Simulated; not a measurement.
**Single-point calculation, with input and output: Ca2AsI**

- system: Ca2AsI (R-3m, 4 atoms in the cell)
- method: DFT LDA, scalar-relativistic, plane waves, PAW, no spin polarisation

The structure derives from an entry of the Crystallography Open Database. Figures and captions count atoms from 1; the log counts them from 0 in places.

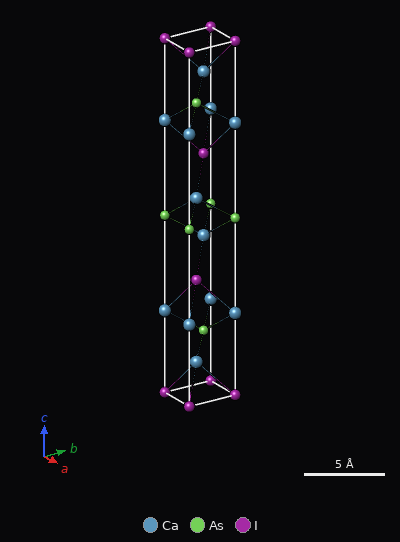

Fig. 1: The input geometry (ball-and-stick view of the cell 3 times as large as that of the calculation, set on its symmetry axes, seen slightly off an axis). Near neighbours in the crystal (not all of them lie inside the picture): Ca has 3 As at 2.98 Å and 3 I at 3.48 Å; As has 6 Ca at 2.98 Å; I has 6 Ca at 3.48 Å.

The input:
```yaml
crystal:
  lattice:
    - [-2.2416187901, 3.8825976356, 0.0]
    - [-4.4832375802, 0.0, 0.0]
    - [-2.2416187901, 1.2941992119, 7.5757232706]
  atoms:
    - { symbol: Ca, position: [0.7687, 0.7687, 0.6939] }
    - { symbol: Ca, position: [0.2313, 0.2313, 0.3061] }
    - { symbol: As, position: [0.5, 0.5, 0.5] }
    - { symbol: I, position: [0.0, 0.0, 0.0] }
basis:
  ecutwfc: 420
  fft_grid_basis: typed
kpoints:
  mp_grid: { grid: [9, 9, 8] }
hamiltonian:
  xc: lda
  pseudopotentials: { kind: paw }
scf:
  occupations: { method: gaussian, width: 0.05 }
output:
  forces: true
  stress: true
  eigenvalues: true
  bader: true
  write_density: true
  volumetric_format: npy
  elf: true
```

Run as:
```bash
dft run input.yaml --threads 1 --pin off --max-ram 2560MiB --backend cpu --events-out ev --progress --plain --runs-dir out
```

What the program printed:
```
Warning: crystal.symmetry: narrowed to the stabiliser of the k-point mesh — unitary ops 12 → 4; excluded 8 operations that carry a point of the 9×9×8 mesh (shift [0, 0, 0]) off the mesh (the run samples exactly the mesh kpoints.mp_grid names, as under crystal.symmetry.detect: false, and its converged state has the mesh's symmetry, not the crystal's; ε∞, the Born charges and the force constants of a linear response (`dielectric:` by the response, `phonons.method: dfpt`) are averaged over those of the crystal's operations that the state keeps within a tolerance, where `mesh_tensors`, `unaveraged_element` or `gamma_mean_max_change_ev_ang2` stands beside them; a row that `dielectric.field_direction` solves alone is averaged likewise, with nothing beside; a Γ-centred mesh of equal divisions is mapped onto itself by every operation and keeps the whole group, as does a half-shifted one under kpoints.further_shifts: images)
Engine: dft, aarch64-unknown-linux-gnu
Pseudopotentials: kind: paw
Pseudopotential: Ca, paw, valence charge 10, recommended cutoff 420 eV (normal), Ca.paw
Pseudopotential: As, paw, valence charge 15, recommended cutoff 420 eV (normal), As.paw
Pseudopotential: I, paw, valence charge 17, recommended cutoff 420 eV (normal), I.paw
Functional definition: SPW92
  exchange = slater_x
  correlation = pw_c
Crystal: 4 atoms, lattice volume = 131.868 Å³
Basis set: ecut = 420 eV, 2569 PW (Γ)
Bands: 32, of which v1, the nominal top of the filled ones, is band 26 counted from 1 (25 counted from 0)
Symmetry: 4 space group operations
k-points: 185 of 648
Non-local potential: Ca, projectors of the file, l = 0: 3, l = 1: 2, l = 2: 2
Non-local potential: As, projectors of the file, l = 0: 2, l = 1: 2, l = 2: 3, l = 3: 1
Non-local potential: I, projectors of the file, l = 0: 2, l = 1: 2, l = 2: 2, l = 3: 2
PAW form: soft (Blöchl's): semilocal exchange-correlation on the pseudo side does not see the compensation charge
PAW frozen core: Ca, regenerated for the run's functional, and the local potential with it (the file was generated under x = pbe(κ = 0.804, μ = 0.2195149727645171), c = pbe(β = 0.06672455060314922))
PAW frozen core: As, regenerated for the run's functional, and the local potential with it (the file was generated under x = pbe(κ = 0.804, μ = 0.2195149727645171), c = pbe(β = 0.06672455060314922))
PAW frozen core: I, regenerated for the run's functional, and the local potential with it (the file was generated under x = pbe(κ = 0.804, μ = 0.2195149727645171), c = pbe(β = 0.06672455060314922))
PAW one-centre angular grid: Ca, 110 points (default); XC on 64 Gauss nodes
PAW one-centre angular grid: As, 590 points (default); XC on 64 Gauss nodes
PAW one-centre angular grid: I, 590 points (default); XC on 64 Gauss nodes
Initial density: superposition of atomic densities (neutral atoms: chi_scale 0, normalization atom), corrected by the library's trained network
Initial wavefunctions: pseudopotential atomic-orbital guess
Functional: x = slater, c = lda
SCF iter   1: F=—  HF=-15680.378756 eV  |F-HF|=—  |Δ(HF+E_count)|=         —  Δρ=4.27e-3  dr2=1.24e-2  ethr=1.77e-3  ⟨swp⟩=9.9  Hψ=35100  notcnv=0
preconditioner: auto → Resta (q_TF=auto, 2.336 Å⁻¹)  ε∞=4.7  [insulator: Δε(μ)=1.544 eV  Ē_g=6.332 eV  σ=0.050 eV  W_gap=1.00  n_scr=28 (ndim 8)  ℏωp=12.1 eV  f_vac=0.014  D(μ)=0.00/eV (n_scr^D=0)  ε∞_Penn≈4.7]
SCF iter   2: F=—  HF=-15680.376681 eV  |F-HF|=—  |Δ(HF+E_count)|=   2.07e-3  Δρ=2.41e-3  dr2=4.60e-3  ethr=2.39e-5  ⟨swp⟩=2.1  Hψ=8990  notcnv=0  defer=275
SCF iter   3: F=—  HF=-15680.376232 eV  |F-HF|=—  |Δ(HF+E_count)|=   4.48e-4  Δρ=3.72e-4  dr2=1.67e-4  ethr=8.85e-6  ⟨swp⟩=3.0  Hψ=11069  notcnv=0  defer=275
SCF iter   4: F=—  HF=-15680.376168 eV  |F-HF|=—  |Δ(HF+E_count)|=   6.48e-5  Δρ=1.24e-4  dr2=1.82e-5  ethr=3.22e-7  ⟨swp⟩=2.0  Hψ=10437  notcnv=0  defer=275
SCF iter   5: F=—  HF=-15680.376169 eV  |F-HF|=—  |Δ(HF+E_count)|=   1.74e-6  Δρ=3.99e-5  dr2=3.65e-6  ethr=3.49e-8  ⟨swp⟩=2.0  Hψ=10437  notcnv=0  defer=275
SCF iter   6: F=—  HF=-15680.376169 eV  |F-HF|=—  |Δ(HF+E_count)|=   7.09e-7  Δρ=1.81e-5  dr2=4.58e-7  ethr=7.02e-9  ⟨swp⟩=2.0  Hψ=9142  notcnv=0  defer=275
SCF iter   7: F=-15680.376169 eV  HF=-15680.376169 eV  |F-HF|=8.83e-9  |Δ(HF+E_count)|=   1.09e-7  Δρ=3.58e-6  dr2=3.80e-8  ethr=1.92e-10  ⟨swp⟩=11.0  Hψ=27900  notcnv=0
SCF 1 converged in 7 iterations: F = -15680.376169 eV  dr2 = 3.80e-8
  greatest PAW one-centre occupation: 1.000 electrons in one spin orbital (limit 2), on the I atom at site 3 (counted from 0), in its partial waves of l = 2
```

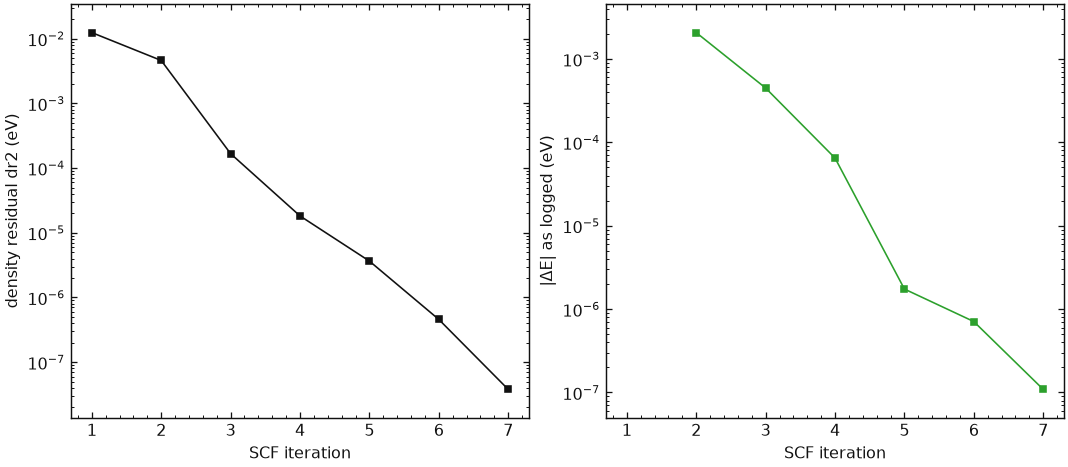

Fig. 2: Convergence of the self-consistent field: density residual dr2 and size of the energy change against the SCF iteration. The residual falls at every step.

```
SCF converged after 7 iterations
Free energy (F): -15680.376169 eV
Harris-Foulkes:  -15680.376169 eV  (|F-HF|=8.83e-9)
Internal energy: -15680.376169 eV  (E = F + TS)
E sigma→0 (E₀):  -15680.376169 eV
Fermi energy:    6.831136 eV
--- Per-component energies (eV) ---
  E_band       = -960.682703
  E_kinetic    = 846.209505
  E_local      = -5639.564686  (includes V_loc(G=0)·N_el)
  E_nonlocal   = -617.006081
  E_hartree    = 2661.692558
  E_xc         = -476.267953
  E_vxc        = -547.735726  (∫ρ·V_xc dr)
  E_paw        = -8046.767952  (= ΣΔE_a)
  E_vpaw       = -325.973271  (= ΣTr[D̂ρ^β])
  E_aug_tail   = 0.000066  (compensation charges beyond the density's cutoff)
  E_ewald      = -4412.094402
  E_core_change = 3.422777  (= ΣΔE_core)
  E_smearing   = -0.000000  (= −TS)
  E_closure    = 0.000000  (closes the sum)
  Σ components = -15680.376169   (vs F -15680.376169, Δ=0.00e0)
--- Forces (eV/Å), atoms counted from 1 ---
  atom   1  Ca    -0.00000049     0.00000028    -0.28384561
  atom   2  Ca     0.00000049    -0.00000028     0.28384561
  atom   3  As     0.00000000     0.00000000    -0.00000000
  atom   4  I      0.00000000     0.00000000    -0.00000000
  max |Σ_I F_I| component: 5.55e-17 eV/Å
--- Stress (GPa, compression-positive) ---
       -4.720307      -0.000000       0.000000
       -0.000000      -4.720307      -0.000000
        0.000000      -0.000000      -4.088636
  P = ⅓ Tr σ = -4.5098 GPa (-45.098 kbar)
--- Band table (eV; the first three rows and the last of 185) ---
  k-point 0: bands = ["-39.2954", "-39.2953", "-39.2953", "-39.2851", "-39.2851", "-34.2170", "-34.2095", "-27.3799", "-27.3799", "-27.3746", "-27.3680", "-27.3680", "-15.5406", "-15.4667", "-15.4375", "-15.4375", "-15.4243", "-15.4243", "-7.2269", "-2.8642", "2.0220", "3.6562", "3.6562", "5.5525", "6.0551", "6.0551", "7.7575", "8.9065", "8.9065", "9.0214", "9.5288", "9.5288"]
  k-point 1: bands = ["-39.2954", "-39.2953", "-39.2953", "-39.2851", "-39.2851", "-34.2170", "-34.2095", "-27.3799", "-27.3799", "-27.3746", "-27.3680", "-27.3680", "-15.5398", "-15.4675", "-15.4375", "-15.4375", "-15.4243", "-15.4243", "-7.2260", "-2.8707", "2.0726", "3.6606", "3.6606", "5.3751", "6.0336", "6.0336", "7.9034", "8.9354", "8.9354", "9.0813", "9.5954", "9.5954"]
  k-point 2: bands = ["-39.2953", "-39.2953", "-39.2953", "-39.2851", "-39.2851", "-34.2170", "-34.2095", "-27.3799", "-27.3799", "-27.3746", "-27.3680", "-27.3680", "-15.5377", "-15.4697", "-15.4375", "-15.4375", "-15.4244", "-15.4244", "-7.2238", "-2.8863", "2.2063", "3.6713", "3.6713", "5.0004", "5.9831", "5.9831", "8.1297", "9.0120", "9.0120", "9.3267", "9.4604", "9.7706"]
  k-point 184: bands = ["-39.2954", "-39.2953", "-39.2952", "-39.2850", "-39.2848", "-34.2126", "-34.2107", "-27.3798", "-27.3794", "-27.3744", "-27.3680", "-27.3677", "-15.5123", "-15.5041", "-15.4642", "-15.4481", "-15.4474", "-15.4276", "-6.9957", "-2.5166", "1.9405", "2.7055", "3.0700", "4.1796", "5.4356", "5.5634", "8.3551", "9.1215", "9.4827", "9.7372", "10.0010", "10.3983"]
--- Bader charges: 4 sites ---
  site symbol  charge [e]  shift [e]
     0     Ca      1.3668     0.0001
     1     Ca      1.3668     0.0001
     2     As     -1.8888     0.0003
     3      I     -0.8448     0.0000
  estimated error of the sums over rays = 4.7e-4 e
```

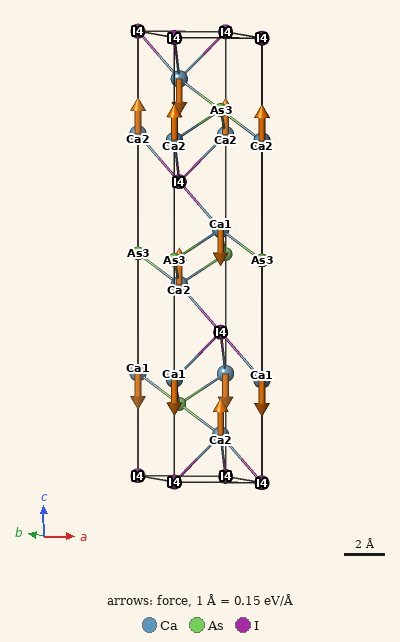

Fig. 3: Forces on the atoms as orange arrows (ball-and-stick view of the cell 3 times as large as that of the calculation, set on its symmetry axes, seen at an oblique angle; atoms are numbered from 1 in the order of the input). The largest act on Ca1, Ca2 (0.28 eV/Å). The geometry is not a stationary point of this energy.

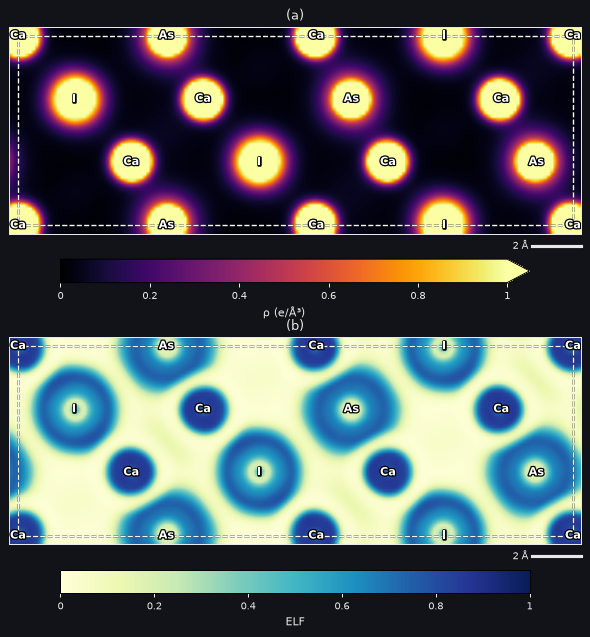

Fig. 4: (a) valence electron density; (b) ELF on the (110) plane of the conventional cell. Ca–As (2.98 Å): the density is about 0.19 e/Å³ at the midpoint, with its minimum of 0.17 e/Å³ about 1.3 Å from Ca; the ELF is about 0.45 at the midpoint (a closed-shell, largely ionic contact). Ca–I (3.48 Å): ρ at the midpoint is about 0.1 e/Å³, with its minimum of 0.07 e/Å³ about 1.5 Å from Ca; the ELF peaks at about 0.80 in the valence shell of I, 1.3 Å from its nucleus, and drops to about 0.05 between the two atoms, which marks a largely ionic contact. Away from the nuclei the density in this plane falls to 0.02 e/Å³ at its lowest. The strong features right at Ca lie inside the PAW spheres (semicore, d or f shells) and say nothing about bonding. In a PAW calculation such maps are meaningful between the atoms, not at the nuclei.

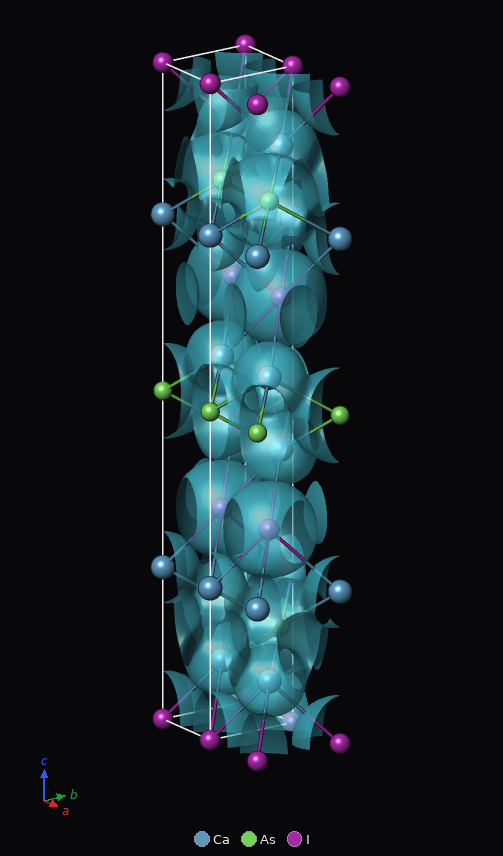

Fig. 5: Isosurface of the valence charge density (pseudo) at 0.1 e/Å³ (cyan), seen slightly off an axis. Sticks mark near contacts. The outline is the cell set on symmetry axes. At this value the density is joined into sheets; it holds about 95 % of the electrons treated as valence (semicore included). It is pinched off along the Ca–I (3.48 Å) contacts. On the grid the lowest density along these lines, outside the cores, is 0.17 e/Å³ (Ca–As, 2.98 Å) and 0.07 e/Å³ (Ca–I, 3.48 Å).

Key numbers:

| quantity | value |
| --- | --- |
| outcome | converged |
| space group (tolerance 0.01 Å) | R-3m (166) |
| electrons treated | 52 |
| free energy | −15680.3762 eV |
| Fermi energy | 6.831 eV |
| gap on the k-point mesh | 1.55 eV |
| pressure | −4.51 GPa |
| largest force (length of the vector) | 0.284 eV/Å |
| hardware | 1 thread of Arm Neoverse N1, 98 GiB of memory available, shared host |
| wall time | 2.1 min |
| peak memory | 0.73 GiB |

Notes:

Warnings of the run: the k-point mesh lowers the symmetry that the run can use.
